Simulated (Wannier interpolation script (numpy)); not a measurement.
# TaRu: orbital against spin Hall effect

TaRu, cubic, space group Pm3̄m (No. 221), a = 3.187 Å. The run is a PBE calculation with spin–orbit coupling in Quantum ESPRESSO; Wannier functions (4 × 4 × 4 k-points) carry it to the 80 × 80 × 80 points of the sum, with Fermi occupations at 200 K. Both curves are the component with angular momentum along z, current along x and field along y. The orbital current counts angular momentum about the atoms, in d and f shells and in the p shells of p-block atoms. Counting the metals' outer p shells too can change it greatly.

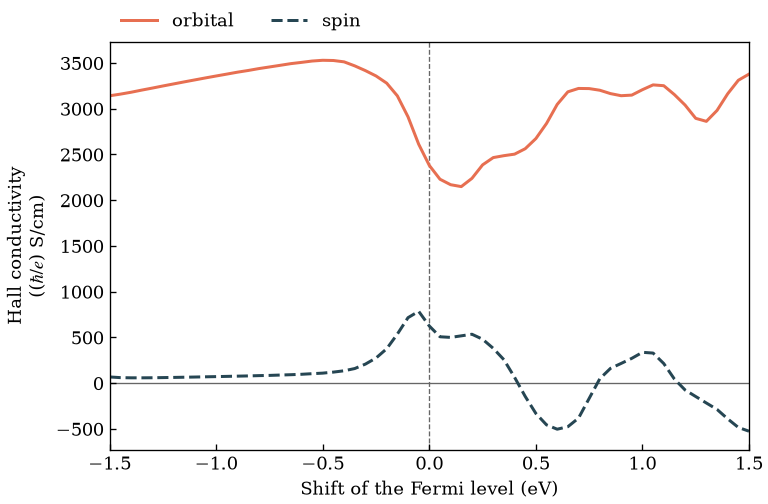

At the Fermi level the orbital Hall conductivity is 2380 (ħ/e) S/cm and the spin Hall conductivity 624 (ħ/e) S/cm. The orbital part is 3.8 times as large and has the same sign. Over the range shown the spin curve changes sign at about +0.40, +0.80 and +1.15 eV and the orbital one doesn't. Moving along the axis means filling or emptying the same bands, so it only hints at what an alloy would do. This is the intrinsic part alone; skew scattering and side jump are left out. Whether TaRu has this structure at room temperature isn't tested here.

Measured cost of this study's runs, whether or not they are used above (PBE, spin-orbit, TaRu, 2 atoms, cutoff 966 eV), on shared hosts:

| program | run | k-mesh | hardware | wall time |
| --- | --- | --- | --- | --- |
| Quantum ESPRESSO's pw.x | SCF | 7×7×7 | 2 MPI ranks of Intel Xeon 6975P-C (Granite Rapids) | 10 min |
| Quantum ESPRESSO's pw.x | states at fixed density | 4×4×4 | 2 MPI ranks of Intel Xeon 6975P-C (Granite Rapids) | 2.2 min |
| Wannier interpolation script | sums over meshes up to 80×80×80 | 4×4×4 | 2 threads of Intel Xeon 6975P-C (Granite Rapids) | 59 s |

Each time is that of one step. Some steps read the files of earlier runs, which need not all be listed here.
